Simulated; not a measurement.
## LiNbO3: single-point calculation

- system: LiNbO3 (P1, 20 atoms in the cell)
- method: DFT PBEsol, scalar-relativistic, plane waves, PAW, no spin polarisation

The structure derives from an entry of the Crystallography Open Database. It belongs to a series of runs on one base structure; here: last frame at 150 K on a finer mesh. Figures and captions count atoms from 1; the log counts them from 0 in places.

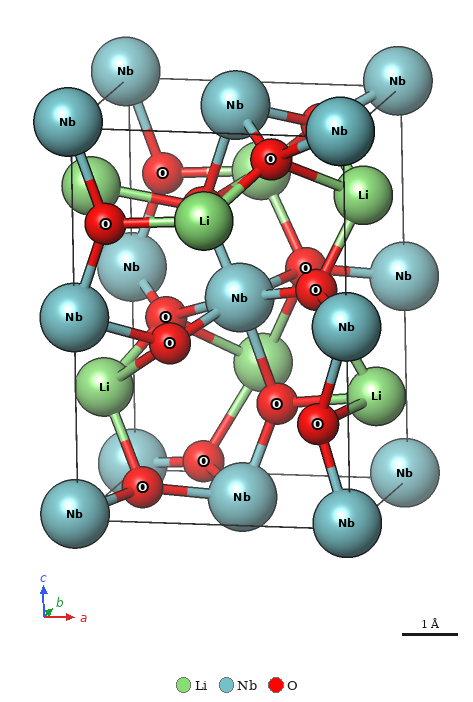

Fig. 1: The structure as given in the input (ball-and-stick view of the cell of the calculation, seen slightly off an axis). An atom can appear more than once, as a periodic image.

Key numbers

```tsv
quantity	value
outcome	converged
space group (tolerance 0.01 Å)	P1 (1)
electrons treated	136
free energy	−25545.2726 eV
Fermi energy	8.948 eV
gap on the k-point mesh	3.12 eV
pressure	0.79 GPa
largest force (length of the vector)	1.462 eV/Å
hardware	4 threads of Intel Xeon @ 2.50GHz (Skylake/Cascade Lake), 189 GiB of memory available, shared host
wall time	51 s (CPU time 3.3 min)
peak memory	1.1 GiB
```

The input
```yaml
crystal:
  lattice:
    - [5.1345591914, 0.0, 0.0]
    - [0.0, 2.9644391313, -4.6084346245]
    - [0.0, 5.9288782627, 4.6084346245]
  atoms:
    - { symbol: Li, position: [0.0059876295, 0.4593956188, 0.2802344845] }
    - { symbol: Li, position: [0.4839407871, 0.9915017849, 0.7756323156] }
    - { symbol: Li, position: [0.966692777, 0.4814616584, 0.789426765] }
    - { symbol: Li, position: [0.4869106753, 0.9475236919, 0.2912182507] }
    - { symbol: Nb, position: [0.9850850084, 0.0216166011, 0.0123892374] }
    - { symbol: Nb, position: [0.4969728443, 0.5199753493, 0.5125019997] }
    - { symbol: Nb, position: [0.9958756038, 0.0189973285, 0.5142081032] }
    - { symbol: Nb, position: [0.4955438977, 0.5138084927, 0.0042251482] }
    - { symbol: O, position: [0.8750416001, 0.065892671, 0.2571528909] }
    - { symbol: O, position: [0.3608241918, 0.5476110895, 0.7356827796] }
    - { symbol: O, position: [0.2983721208, 0.2383615574, 0.4270790214] }
    - { symbol: O, position: [0.7605470112, 0.7487559264, 0.932151072] }
    - { symbol: O, position: [0.8143494255, 0.3559996248, 0.5607984971] }
    - { symbol: O, position: [0.2836891424, 0.844160706, 0.047861172] }
    - { symbol: O, position: [0.6697604844, 0.8624103602, 0.5476080587] }
    - { symbol: O, position: [0.1619049212, 0.3597685583, 0.0410885569] }
    - { symbol: O, position: [0.1171669021, 0.0163897206, 0.7563145498] }
    - { symbol: O, position: [0.6201649513, 0.560721222, 0.2393036163] }
    - { symbol: O, position: [0.1803789785, 0.7323944962, 0.4273360014] }
    - { symbol: O, position: [0.6827803621, 0.2399728107, 0.9054515873] }
basis:
  ecutwfc: 420
kpoints:
  mp_grid: { grid: [6, 4, 4] }
hamiltonian:
  xc: pbesol
scf:
  occupations: { method: fermi_dirac, width: 0.02 }
output:
  forces: true
  stress: true
  eigenvalues: true
  populations: true
```

Launched with:
```bash
dft run input.yaml --threads 4 --pin off --max-ram 9216MiB --backend cpu --events-out ev --progress --plain --runs-dir out
```

The program's output
```
Engine: dft, x86_64-unknown-linux-gnu
Pseudopotentials: kind: paw
Pseudopotential: Li, paw, valence charge 3, recommended cutoff 420 eV (normal), Li.paw
Pseudopotential: Nb, paw, valence charge 13, recommended cutoff 420 eV (normal), Nb.paw
Pseudopotential: O, paw, valence charge 6, recommended cutoff 420 eV (normal), O.paw
Functional definition: PBEsol
  exchange = pbesol_x
  correlation = pbesol_c
Crystal: 20 atoms, lattice volume = 210.436 Å³
Basis set: ecut = 420 eV, 4131 PW (Γ), exchange–correlation on 72×80×108 points (8 copies of the dense FFT grid, shifted against one another)
Bands: 88, of which v1, the nominal top of the filled ones, is band 68 counted from 1 (67 counted from 0)
Symmetry: 1 space group operations
Space group: P1 (ITA 1), of the structure as read, at distance tolerance 5.9e-5 Å
k-points: 52 of 96 (time reversal used)
Non-local potential: Li, projectors of the file, l = 0: 3, l = 1: 2, l = 2: 1
Non-local potential: Nb, projectors of the file, l = 0: 3, l = 1: 2, l = 2: 2, l = 3: 1
Non-local potential: O, projectors of the file, l = 0: 2, l = 1: 2, l = 2: 1
PAW form: soft (Blöchl's): semilocal exchange-correlation on the pseudo side does not see the compensation charge
PAW frozen core: Nb, regenerated for the run's functional, and the local potential with it (the file was generated under x = pbe(κ = 0.804, μ = 0.2195149727645171), c = pbe(β = 0.06672455060314922))
PAW frozen core: O, regenerated for the run's functional, and the local potential with it (the file was generated under x = pbe(κ = 0.804, μ = 0.2195149727645171), c = pbe(β = 0.06672455060314922))
PAW one-centre angular grid: Li, 110 points (default); XC on 64 Gauss nodes
PAW one-centre angular grid: Nb, 590 points (default); XC on 64 Gauss nodes
PAW one-centre angular grid: O, 110 points (default); XC on 64 Gauss nodes
Initial density: superposition of atomic densities (neutral atoms: chi_scale 0, normalization atom), corrected by the library's trained network
Initial wavefunctions: pseudopotential atomic-orbital guess
Functional: x = pbesol(κ = 0.804, μ = 0.12345679012345678), c = pbesol(β = 0.046)
SCF iter   1: F=—  HF=-25545.394621 eV  |F-HF|=—  |Δ(HF+E_count)|=         —  Δρ=1.74e-2  dr2=5.45e-1  ethr=1.77e-3  ⟨swp⟩=6.1  Hψ=18054  notcnv=0  defer=236
preconditioner: auto → Resta (q_TF=auto, 2.537 Å⁻¹)  ε∞=5.7  [insulator: Δε(μ)=2.916 eV  Ē_g=11.570 eV  σ=0.020 eV  W_gap=1.00  n_scr=54 (ndim 8)  ℏωp=25.1 eV  f_vac=0.018  D(μ)=0.00/eV (n_scr^D=0)  ε∞_Penn≈5.7]
SCF iter   2: F=—  HF=-25545.283638 eV  |F-HF|=—  |Δ(HF+E_count)|=   1.11e-1  Δρ=5.37e-3  dr2=5.71e-2  ethr=4.01e-4  ⟨swp⟩=2.0  Hψ=7345  notcnv=0  defer=764
SCF iter   3: F=—  HF=-25545.272901 eV  |F-HF|=—  |Δ(HF+E_count)|=   1.07e-2  Δρ=1.66e-3  dr2=4.87e-3  ethr=4.20e-5  ⟨swp⟩=2.0  Hψ=6072  notcnv=0  defer=764
SCF iter   4: F=—  HF=-25545.272429 eV  |F-HF|=—  |Δ(HF+E_count)|=   4.72e-4  Δρ=4.78e-4  dr2=4.01e-4  ethr=3.58e-6  ⟨swp⟩=2.0  Hψ=7416  notcnv=0  defer=764
SCF iter   5: F=—  HF=-25545.272443 eV  |F-HF|=—  |Δ(HF+E_count)|=   1.36e-5  Δρ=2.65e-4  dr2=1.43e-4  ethr=2.95e-7  ⟨swp⟩=2.0  Hψ=6293  notcnv=0  defer=764
SCF iter   6: F=—  HF=-25545.272438 eV  |F-HF|=—  |Δ(HF+E_count)|=   4.72e-6  Δρ=5.52e-5  dr2=7.53e-6  ethr=1.05e-7  ⟨swp⟩=2.0  Hψ=5917  notcnv=0  defer=764
SCF iter   7: F=—  HF=-25545.272567 eV  |F-HF|=—  |Δ(HF+E_count)|=   1.29e-4  Δρ=2.83e-5  dr2=1.73e-6  ethr=5.53e-9  ⟨swp⟩=2.0  Hψ=7140  notcnv=0  defer=764
SCF iter   8: F=—  HF=-25545.272567 eV  |F-HF|=—  |Δ(HF+E_count)|=   1.98e-7  Δρ=1.44e-5  dr2=4.04e-7  ethr=1.27e-9  ⟨swp⟩=2.0  Hψ=6290  notcnv=0  defer=764
SCF iter   9: F=-25545.272567 eV  HF=-25545.272567 eV  |F-HF|=1.40e-9  |Δ(HF+E_count)|=   1.35e-8  Δρ=3.23e-6  dr2=2.79e-8  ethr=7.35e-11  ⟨swp⟩=11.5  Hψ=20016  notcnv=0
SCF 1 converged in 9 iterations: F = -25545.272567 eV  dr2 = 2.79e-8
  greatest PAW one-centre occupation: 1.000 electrons in one spin orbital (limit 2), on the Li atom at site 1 (counted from 0), in its partial waves of l = 0
SCF converged after 9 iterations
Free energy (F): -25545.272567 eV
Harris-Foulkes:  -25545.272567 eV  (|F-HF|=1.40e-9)
Internal energy: -25545.272567 eV  (E = F + TS)
E sigma→0 (E₀):  -25545.272567 eV
Fermi energy:    8.948240 eV
--- Per-component energies (eV) ---
  E_band       = -1033.603233
  E_kinetic    = 3767.956939
  E_local      = -8526.357959  (includes V_loc(G=0)·N_el)
  E_nonlocal   = 911.131450
  E_hartree    = 2873.644495
  E_xc         = -1617.943779
  E_vxc        = -2031.010025  (∫ρ·V_xc dr)
  E_paw        = -13971.136604  (= ΣΔE_a)
  E_vpaw       = -902.640880  (= ΣTr[D̂ρ^β])
  E_aug_tail   = 0.029452  (compensation charges beyond the density's cutoff)
  E_ewald      = -8983.774851
  E_core_change = 1.178291  (= ΣΔE_core)
  E_smearing   = -0.000000  (= −TS)
  E_closure    = -0.000000  (closes the sum)
  Σ components = -25545.272567   (vs F -25545.272567, Δ=0.00e0)
--- Forces (eV/Å), atoms counted from 1 ---
  atom   1  Li    -0.08743484     0.09358241     0.12839601
  atom   2  Li     0.19385594    -0.22940410     0.35821366
  atom   3  Li     0.29426934     0.07590605     0.09943860
  atom   4  Li     0.04655175     0.04534468     0.03560768
  atom   5  Nb    -0.00510165     0.25913210     0.10739812
  atom   6  Nb     0.07545099    -1.05949464    -0.31732148
  atom   7  Nb     0.23702902    -0.20321425     0.31078357
  atom   8  Nb    -0.55167241     0.52929150     0.15520849
  atom   9  O     -0.31997042    -0.79325639    -0.48338897
  atom  10  O     -0.38353885     0.94598544     0.60877013
  atom  11  O      0.08190821    -0.05565922     0.23668792
  atom  12  O      0.56088060    -0.05130400    -0.43614697
  atom  13  O     -0.22100812     0.14433346    -0.35594410
  atom  14  O      0.12079890     0.41591915     0.24871242
  atom  15  O     -0.00406985     0.05205279     0.04830829
  atom  16  O      0.06984556    -0.02646934     0.13033007
  atom  17  O     -0.27786784    -0.62689962    -1.29072124
  atom  18  O     -0.18088336    -0.11166571     0.34706584
  atom  19  O      0.23331238     0.12614535    -0.28430085
  atom  20  O      0.11763747     0.46964622     0.35282801
  max |Σ_I F_I| component: 7.48e-5 eV/Å
--- Stress (GPa, compression-positive) ---
        0.399933      -1.170439      -0.062225
       -1.170439       1.954257       0.940516
       -0.062224       0.940517       0.028168
  P = ⅓ Tr σ = 0.7941 GPa (7.941 kbar)
--- Band table (eV; the first three rows and the last of 52) ---
  k-point 0: bands = ["-46.7304", "-46.7245", "-46.7067", "-46.6362", "-34.7127", "-34.6992", "-34.4961", "-34.4415", "-23.1413", "-23.1201", "-23.0850", "-23.0606", "-23.0538", "-23.0079", "-22.9579", "-22.9128", "-22.8706", "-22.8440", "-22.8413", "-22.7808", "-9.6522", "-9.2805", "-8.9930", "-8.9748", "-8.9304", "-8.8413", "-8.0485", "-8.0327", "-7.9700", "-7.9120", "-7.7715", "-7.7220", "2.5974", "2.6684", "2.7329", "2.7641", "2.8355", "2.8869", "2.9913", "3.0139", "3.0698", "3.9379", "4.3344", "4.6008", "4.9583", "5.0894", "5.2136", "5.2431", "5.2939", "5.3987", "5.5120", "5.8094", "5.9060", "6.0252", "6.1937", "6.3007", "6.4319", "6.4429", "6.5776", "6.6703", "6.6968", "6.7237", "6.8726", "6.8749", "6.9599", "7.1728", "7.2886", "7.3275", "10.4940", "10.7283", "10.8927", "11.1479", "11.4306", "11.8375", "11.9399", "12.2883", "12.5133", "12.5932", "12.7289", "12.8610", "14.3726", "14.9316", "15.0312", "15.1134", "15.4555", "15.6045", "17.2490", "17.3216"]
  k-point 1: bands = ["-46.7297", "-46.7251", "-46.7066", "-46.6363", "-34.7127", "-34.6992", "-34.4961", "-34.4415", "-23.1366", "-23.1013", "-23.0782", "-23.0536", "-23.0431", "-23.0038", "-22.9699", "-22.9223", "-22.8933", "-22.8487", "-22.8458", "-22.7824", "-9.5840", "-9.3099", "-8.9830", "-8.8733", "-8.8641", "-8.7785", "-8.2028", "-8.0312", "-8.0032", "-7.9591", "-7.8241", "-7.7803", "2.6684", "2.7719", "2.7958", "2.8612", "2.9428", "2.9752", "3.0645", "3.1910", "3.2199", "3.9389", "4.0997", "4.3630", "4.7086", "4.8423", "4.9639", "5.1130", "5.2411", "5.5531", "5.5859", "5.8567", "5.9873", "6.1104", "6.2045", "6.2414", "6.3468", "6.4811", "6.5094", "6.6262", "6.6983", "6.7512", "6.8281", "6.9568", "6.9876", "7.1688", "7.2658", "7.3155", "10.5939", "10.7653", "11.0641", "11.2051", "11.4692", "11.8622", "11.9315", "12.2979", "12.4651", "12.5781", "12.6938", "12.7973", "14.5231", "14.9136", "15.0153", "15.2457", "15.3147", "15.8207", "16.9953", "17.2399"]
  k-point 2: bands = ["-46.7287", "-46.7261", "-46.7066", "-46.6363", "-34.7127", "-34.6992", "-34.4961", "-34.4415", "-23.1347", "-23.0789", "-23.0696", "-23.0449", "-23.0181", "-23.0077", "-22.9637", "-22.9531", "-22.9286", "-22.8510", "-22.8481", "-22.7837", "-9.4960", "-9.3604", "-8.9715", "-8.8774", "-8.6296", "-8.5209", "-8.4251", "-8.3686", "-8.0073", "-7.9373", "-7.8588", "-7.8043", "2.6781", "2.7975", "2.8452", "2.9066", "3.0318", "3.1281", "3.4026", "3.5292", "3.5872", "3.7095", "3.9464", "4.0165", "4.3547", "4.5518", "4.9606", "5.0994", "5.1355", "5.2251", "5.8524", "5.9331", "6.0105", "6.0252", "6.1561", "6.2192", "6.3229", "6.3558", "6.4215", "6.6285", "6.7404", "6.7875", "6.9099", "6.9916", "7.0762", "7.1311", "7.2245", "7.3764", "10.6786", "10.8343", "11.3174", "11.4446", "11.5248", "11.7005", "11.9492", "12.0137", "12.4820", "12.5139", "12.7089", "12.7563", "14.7323", "14.8350", "14.9352", "15.0385", "15.9322", "16.2209", "16.5810", "16.6596"]
  k-point 51: bands = ["-46.7273", "-46.7257", "-46.7080", "-46.6366", "-34.7128", "-34.6992", "-34.4961", "-34.4415", "-23.1436", "-23.0923", "-23.0748", "-23.0508", "-23.0228", "-23.0042", "-22.9789", "-22.9605", "-22.8954", "-22.8571", "-22.8188", "-22.7940", "-9.1798", "-9.1497", "-9.0204", "-8.9867", "-8.5800", "-8.4978", "-8.4336", "-8.4159", "-8.0451", "-8.0427", "-7.9837", "-7.9369", "2.6443", "2.7160", "2.7423", "2.8255", "3.3030", "3.3219", "3.4640", "3.5392", "4.1349", "4.1730", "4.2028", "4.2787", "4.4736", "4.7247", "4.8040", "4.9664", "5.3578", "5.4865", "5.5128", "5.5463", "5.6642", "5.7555", "5.7737", "5.8583", "6.1131", "6.2554", "6.2829", "6.3377", "6.6292", "6.7249", "6.7412", "6.7779", "7.0410", "7.0594", "7.1107", "7.1348", "11.1286", "11.2009", "11.2787", "11.4988", "11.8420", "11.9620", "12.0061", "12.0836", "12.3434", "12.4627", "12.5705", "12.6519", "15.0466", "15.1299", "15.2385", "15.2838", "16.2496", "16.4916", "16.6150", "16.8008"]
--- Löwdin populations: 20 sites ---
  site symbol       q [e]
     0     Li      2.2686
     1     Li      2.2646
     2     Li      2.2637
     3     Li      2.2666
     4     Nb     11.5166
     5     Nb     11.5247
     6     Nb     11.5064
     7     Nb     11.5245
     8      O      6.6799
     9      O      6.6085
    10      O      6.6927
    11      O      6.6695
    12      O      6.6835
    13      O      6.6198
    14      O      6.6840
    15      O      6.7068
    16      O      6.6800
    17      O      6.6791
    18      O      6.6894
    19      O      6.7064
  spilling = 0.005622 (of n_electrons = 136.000000)
```

File populations.tsv
```
# site	symbol	l	j	q
# orbitals = lowdin
# n_electrons = 136.000000
# spilling = 0.005622
0	Li	0_1S	-	1.968194
0	Li	0_2S	-	0.300359
1	Li	0_1S	-	1.967339
1	Li	0_2S	-	0.297251
2	Li	0_1S	-	1.967607
2	Li	0_2S	-	0.296077
3	Li	0_1S	-	1.968702
3	Li	0_2S	-	0.297880
4	Nb	0_4S	-	1.914267
4	Nb	0_5S	-	0.441514
4	Nb	1_4P	-	5.972940
4	Nb	2_4D	-	3.187914
5	Nb	0_4S	-	1.914283
5	Nb	0_5S	-	0.441173
5	Nb	1_4P	-	5.970601
5	Nb	2_4D	-	3.198673
6	Nb	0_4S	-	1.914380
6	Nb	0_5S	-	0.443559
6	Nb	1_4P	-	5.974850
6	Nb	2_4D	-	3.173641
7	Nb	0_4S	-	1.912964
7	Nb	0_5S	-	0.441004
7	Nb	1_4P	-	5.972313
7	Nb	2_4D	-	3.198183
8	O	0_2S	-	1.736406
8	O	1_2P	-	4.943513
9	O	0_2S	-	1.731245
9	O	1_2P	-	4.877239
10	O	0_2S	-	1.737951
10	O	1_2P	-	4.954758
11	O	0_2S	-	1.723344
11	O	1_2P	-	4.946150
12	O	0_2S	-	1.734133
12	O	1_2P	-	4.949374
13	O	0_2S	-	1.730761
13	O	1_2P	-	4.889033
14	O	0_2S	-	1.732057
14	O	1_2P	-	4.951979
15	O	0_2S	-	1.734322
15	O	1_2P	-	4.972479
16	O	0_2S	-	1.733211
16	O	1_2P	-	4.946829
17	O	0_2S	-	1.742412
17	O	1_2P	-	4.936718
18	O	0_2S	-	1.738911
18	O	1_2P	-	4.950453
19	O	0_2S	-	1.739690
19	O	1_2P	-	4.966754
```

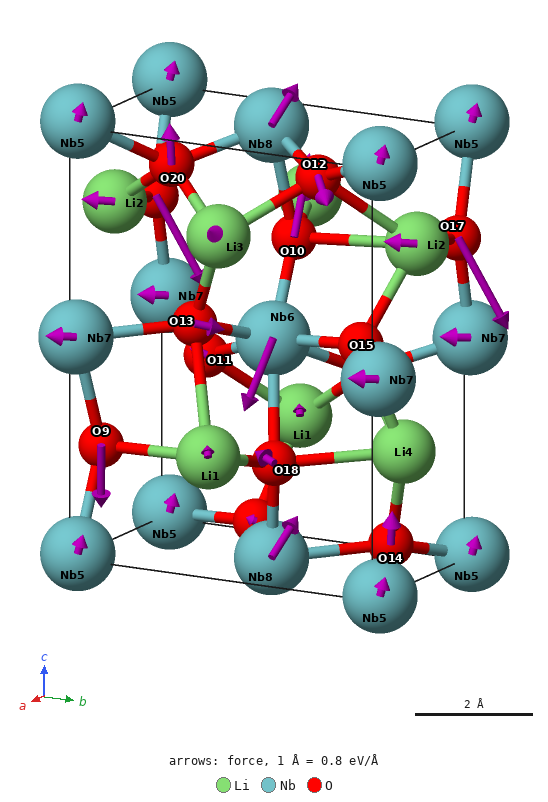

Fig. 2: Forces on the atoms as pink arrows (ball-and-stick view of the cell of the calculation, seen slightly off an axis; atoms are numbered from 1 in the order of the input); the smallest are left out. The largest act on O17 (1.46 eV/Å); O10 (1.19 eV/Å); Nb6 (1.11 eV/Å); O9 (0.98 eV/Å), among others. The geometry is not a stationary point of this energy.

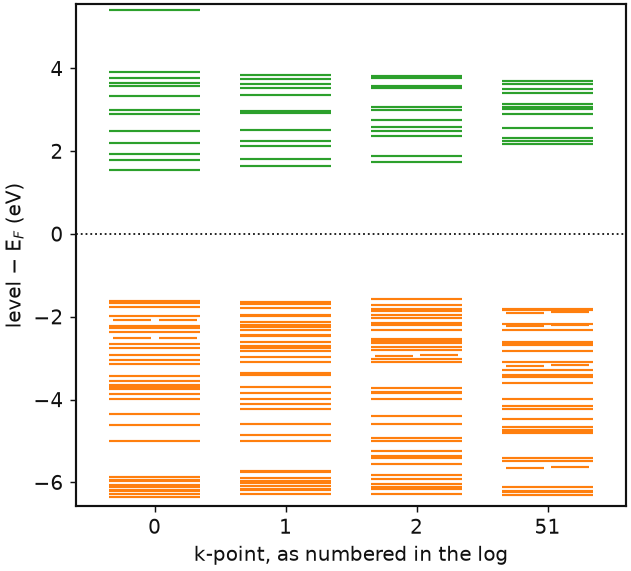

Fig. 3: Kohn–Sham levels near the Fermi level (dotted) at the few k-points that the log prints; levels within 0.02 eV of each other stand side by side. Among these points the highest filled and lowest empty levels are 3.12 eV apart, which is the gap on the mesh.
